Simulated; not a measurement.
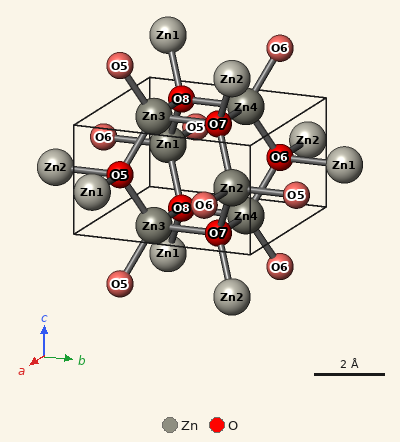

*The structure as given in the input (ball-and-stick view of the cell of the calculation, seen slightly off an axis; neighbours outside the cell are drawn fainter; atoms are numbered from 1 in the order of the input).*

Run report: ZnO (charge +0.5), single-point calculation

ZnO (P4₂/mnm, 8 atoms in the cell, total charge +0.5), computed with DFT PBE, scalar-relativistic, plane waves, PAW, no spin polarisation.

The structure derives from a Materials Project entry. Figures and captions count atoms from 1; the log counts them from 0 in places.

The input
```yaml
crystal:
  lattice:
    - [5.51757007, 0.0, 0.0]
    - [0.0, 5.51757007, 0.0]
    - [0.0, 0.0, 3.25877877]
  atoms:
    - { symbol: Zn, position: [0.18197284, 0.18197284, 0.5] }
    - { symbol: Zn, position: [0.81802716, 0.81802716, 0.5] }
    - { symbol: Zn, position: [0.68197284, 0.31802716, 0.0] }
    - { symbol: Zn, position: [0.31802716, 0.68197284, 0.0] }
    - { symbol: O, position: [0.81724723, 0.18275277, 0.5] }
    - { symbol: O, position: [0.18275277, 0.81724723, 0.5] }
    - { symbol: O, position: [0.68275277, 0.68275277, 0.0] }
    - { symbol: O, position: [0.31724723, 0.31724723, 0.0] }
total_charge: 0.5
basis:
  ecutwfc: 500
  fft_grid_basis: typed
kpoints:
  mp_grid: { grid: [6, 6, 8] }
hamiltonian:
  xc: pbe
  pseudopotentials: { kind: paw }
scf:
  occupations: { method: gaussian, width: 0.05 }
output:
  forces: true
  stress: true
  eigenvalues: true
  bader: true
  write_density: true
  volumetric_format: npy
```

Machine: 2 threads of Arm Neoverse N1, 98 GiB of memory available, shared host.

Launch command:
```bash
dft run input.yaml --threads 2 --pin off --max-ram 4096MiB --backend cpu --events-out ev --progress --plain --runs-dir out
```

Output
```
Engine: dft, aarch64-unknown-linux-gnu
Pseudopotentials: kind: paw
Pseudopotential: Zn, paw, valence charge 12, recommended cutoff 420 eV (normal), Zn.paw
Pseudopotential: O, paw, valence charge 6, recommended cutoff 420 eV (normal), O.paw
Functional definition: PBE
  parameter kappa = 0.804
  parameter beta = 0.06672455060314922
  exchange = pbe_x(kappa = kappa, mu = beta*pi^2/3)
  correlation = pbe_c(beta = beta)
Crystal: 8 atoms, lattice volume = 99.209 Å³
Basis set: ecut = 500 eV, 2535 PW (Γ), exchange–correlation on 90×90×48 points (8 copies of the dense FFT grid, shifted against one another)
Bands: 44, of which v1, the nominal top of the filled ones, is band 36 counted from 1 (35 counted from 0)
Symmetry: 16 space group operations
Space group: P42/mnm (ITA 136), of the structure as read, at distance tolerance 4.6e-5 Å
k-points: 50 of 288
Non-local potential: Zn, projectors of the file, l = 0: 2, l = 1: 2, l = 2: 3, l = 3: 1
Non-local potential: O, projectors of the file, l = 0: 2, l = 1: 2, l = 2: 1
PAW form: soft (Blöchl's): semilocal exchange-correlation on the pseudo side does not see the compensation charge
PAW one-centre angular grid: Zn, 590 points (default); XC on 64 Gauss nodes
PAW one-centre angular grid: O, 110 points (default); XC on 64 Gauss nodes
Initial density: superposition of atomic densities (neutral atoms scaled as one to the charged cell's electrons: chi_scale 0, normalization atom), corrected by the library's trained network
Initial wavefunctions: pseudopotential atomic-orbital guess
Functional: x = pbe(κ = 0.804, μ = 0.2195149727645171), c = pbe(β = 0.06672455060314922)
SCF iter   1: F=—  HF=-15550.605189 eV  |F-HF|=—  |Δ(HF+E_count)|=         —  Δρ=3.02e-2  dr2=5.23e-1  ethr=1.77e-3  ⟨swp⟩=6.2  Hψ=8400  notcnv=0  defer=7
preconditioner: auto → LDOS  [metal: Δε(μ)=0.036 eV  Ē_g=12.978 eV  σ=0.050 eV  W_gap=0.34  n_scr=38 (ndim 8)  ℏωp=31.5 eV  f_vac=0.068  D(μ)=2.81/eV (n_scr^D=18)  β→1.0]
SCF iter   2: F=—  HF=-15550.550485 eV  |F-HF|=—  |Δ(HF+E_count)|=   5.47e-2  Δρ=2.60e-2  dr2=4.57e-1  ethr=7.31e-4  ⟨swp⟩=2.6  Hψ=4758  notcnv=0  defer=139
SCF iter   3: F=—  HF=-15550.424405 eV  |F-HF|=—  |Δ(HF+E_count)|=   1.26e-1  Δρ=8.24e-3  dr2=5.34e-2  ethr=6.40e-4  ⟨swp⟩=2.1  Hψ=3925  notcnv=0  defer=139
SCF iter   4: F=—  HF=-15550.408562 eV  |F-HF|=—  |Δ(HF+E_count)|=   1.58e-2  Δρ=1.56e-3  dr2=9.30e-4  ethr=7.46e-5  ⟨swp⟩=2.0  Hψ=3953  notcnv=0  defer=143
SCF iter   5: F=—  HF=-15550.409069 eV  |F-HF|=—  |Δ(HF+E_count)|=   5.07e-4  Δρ=7.93e-4  dr2=3.51e-4  ethr=1.30e-6  ⟨swp⟩=2.0  Hψ=3712  notcnv=0  defer=142
SCF iter   6: F=—  HF=-15550.409216 eV  |F-HF|=—  |Δ(HF+E_count)|=   1.47e-4  Δρ=1.75e-4  dr2=1.63e-5  ethr=4.91e-7  ⟨swp⟩=2.1  Hψ=3545  notcnv=0  defer=142
SCF iter   7: F=—  HF=-15550.409083 eV  |F-HF|=—  |Δ(HF+E_count)|=   1.33e-4  Δρ=4.11e-5  dr2=1.56e-6  ethr=2.28e-8  ⟨swp⟩=2.0  Hψ=3621  notcnv=0  defer=142
SCF iter   8: F=-15550.409082 eV  HF=-15550.409082 eV  |F-HF|=4.12e-9  |Δ(HF+E_count)|=   5.88e-7  Δρ=4.16e-6  dr2=1.15e-8  ethr=1.40e-10  ⟨swp⟩=8.5  Hψ=11785  notcnv=0
SCF 1 converged in 8 iterations: F = -15550.409082 eV  dr2 = 1.15e-8
  greatest PAW one-centre occupation: 0.987 electrons in one spin orbital (limit 2), on the Zn atom at site 1 (counted from 0), in its partial waves of l = 2
```

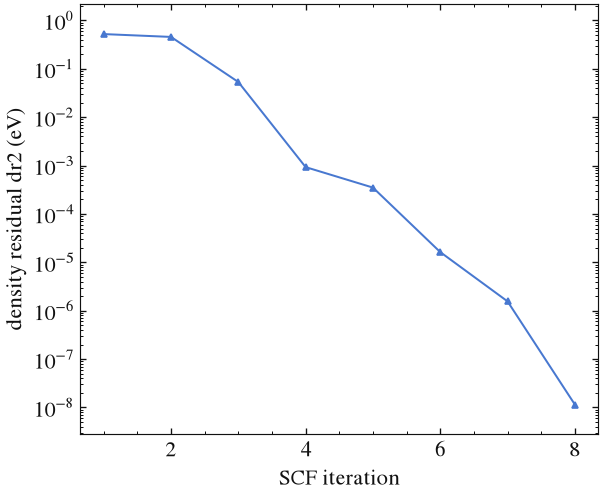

*Convergence of the self-consistent field: density residual dr2 against the SCF iteration.*

The residual falls at every step.

```
SCF converged after 8 iterations
Free energy (F): -15550.409082 eV
Harris-Foulkes:  -15550.409082 eV  (|F-HF|=4.12e-9)
Internal energy: -15550.405435 eV  (E = F + TS)
E sigma→0 (E₀):  -15550.407259 eV
Entropy (-TS):   -0.003647 eV (-0.456 meV/atom)
Fermi energy:    6.269031 eV
--- Per-component energies (eV) ---
  E_band       = 82.487358
  E_kinetic    = 1214.194377
  E_local      = -8309.095300  (includes V_loc(G=0)·N_el)
  E_nonlocal   = 2666.131549
  E_hartree    = 3418.306566
  E_xc         = -834.961880
  E_vxc        = -573.188574  (∫ρ·V_xc dr)
  E_paw        = -7956.625027  (= ΣΔE_a)
  E_vpaw       = -1752.174107  (= ΣTr[D̂ρ^β])
  E_aug_tail   = 0.003911  (compensation charges beyond the density's cutoff)
  E_ewald      = -5748.359631
  E_smearing   = -0.003647  (= −TS)
  E_closure    = -0.000000  (closes the sum)
  E_deformation_potential = 6.746650  (in the stress; not in F)
  Σ components = -15550.409082   (vs F -15550.409082, Δ=0.00e0)
--- Forces (eV/Å), atoms counted from 1 ---
  atom   1  Zn     0.02559265     0.02559265     0.00000000
  atom   2  Zn    -0.02559265    -0.02559265     0.00000000
  atom   3  Zn     0.02559265    -0.02559265     0.00000000
  atom   4  Zn    -0.02559265     0.02559265     0.00000000
  atom   5  O      0.03020057    -0.03020057     0.00000000
  atom   6  O     -0.03020057     0.03020057     0.00000000
  atom   7  O     -0.03020057    -0.03020057     0.00000000
  atom   8  O      0.03020057     0.03020057     0.00000000
  max |Σ_I F_I| component: 1.39e-17 eV/Å
--- Stress (GPa, compression-positive) ---
        4.460259       0.000000       0.000000
        0.000000       4.460259       0.000000
        0.000000       0.000000       4.049940
  P = ⅓ Tr σ = 4.3235 GPa (43.235 kbar)
--- Band table (eV; the first three rows and the last of 50) ---
  k-point 0: bands = ["-11.4479", "-10.7498", "-10.7498", "-10.6625", "0.3790", "0.5314", "0.6450", "0.9289", "0.9289", "1.0847", "1.0847", "1.2110", "1.5283", "1.7173", "1.7173", "1.8665", "1.9055", "1.9222", "2.0210", "2.2087", "2.2087", "2.2724", "2.4201", "2.4201", "2.4978", "3.0144", "3.2426", "3.2426", "4.2878", "5.4545", "5.7456", "5.7456", "6.1629", "6.4404", "6.4404", "6.6024", "7.6490", "12.0789", "12.0789", "13.7702", "14.2057", "15.3865", "15.4977", "17.1583"]
  k-point 1: bands = ["-11.3878", "-10.7197", "-10.7197", "-10.6598", "0.5287", "0.5380", "0.6491", "0.9909", "0.9909", "1.0816", "1.0816", "1.2306", "1.5677", "1.7292", "1.7292", "1.7804", "1.8958", "1.8964", "1.9973", "2.1506", "2.2067", "2.2067", "2.4208", "2.4208", "2.8794", "2.9966", "3.2733", "3.2733", "3.8831", "5.2769", "5.4260", "5.4260", "5.9669", "6.0943", "6.3404", "6.3404", "8.4289", "12.5031", "12.5031", "14.2314", "14.2785", "15.2650", "15.3660", "17.1355"]
  k-point 2: bands = ["-11.2275", "-10.6658", "-10.6458", "-10.6458", "0.4583", "0.8256", "0.8867", "1.0206", "1.0206", "1.1952", "1.1952", "1.2778", "1.5667", "1.6640", "1.8135", "1.8135", "1.9119", "1.9469", "1.9646", "2.0785", "2.2074", "2.2074", "2.3933", "2.3933", "2.8370", "3.1799", "3.2733", "3.2733", "3.5003", "4.6569", "4.8541", "4.8541", "5.2079", "5.8723", "6.0520", "6.0520", "9.6936", "13.4696", "13.4696", "14.3325", "14.8519", "15.0245", "15.1085", "16.9548"]
  k-point 49: bands = ["-10.7977", "-10.7977", "-10.5577", "-10.5577", "0.5496", "0.5496", "0.6950", "0.6950", "1.2240", "1.2240", "1.3036", "1.3036", "1.3823", "1.3823", "1.4449", "1.4449", "2.2228", "2.2228", "2.2410", "2.2410", "2.3018", "2.3018", "2.4290", "2.4290", "2.7379", "2.7379", "3.1059", "3.1059", "4.5212", "4.5212", "5.2285", "5.2285", "5.2948", "5.2948", "5.3338", "5.3338", "12.4612", "12.4612", "12.8021", "12.8021", "14.6880", "14.6880", "15.3131", "15.3131"]
--- Bader charges: 8 sites ---
  site symbol  charge [e]  shift [e]
     0     Zn      1.2797     0.0119
     1     Zn      1.2797     0.0119
     2     Zn      1.2796     0.0119
     3     Zn      1.2796     0.0119
     4      O     -1.1546     0.0119
     5      O     -1.1546     0.0119
     6      O     -1.1546     0.0119
     7      O     -1.1546     0.0119
  estimated error of the sums over rays = 3.2e-4 e
```

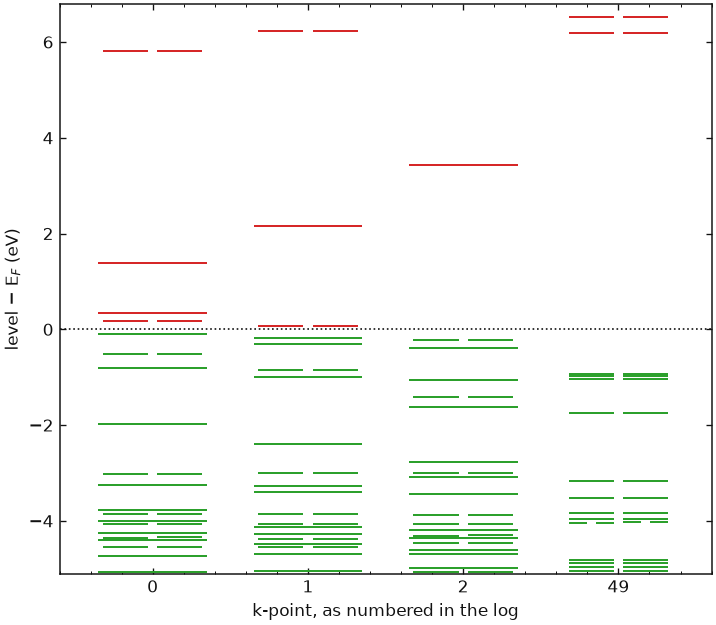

*Kohn–Sham levels near the Fermi level (dotted) at the few k-points that the log prints; levels within 0.02 eV of each other stand side by side.*

The system is metallic on the full mesh.

Key numbers

| quantity | value |
| --- | --- |
| outcome | converged |
| space group (tolerance 0.01 Å) | P4₂/mnm (136) |
| electrons treated | 71.500 |
| free energy | −15550.4091 eV |
| Fermi energy | 6.269 eV |
| gap on the k-point mesh | none (metallic) |
| pressure | 4.32 GPa |
| largest force (length of the vector) | 0.043 eV/Å |
| wall time | 74 s (CPU time 2.4 min) |
| peak memory | 0.51 GiB |
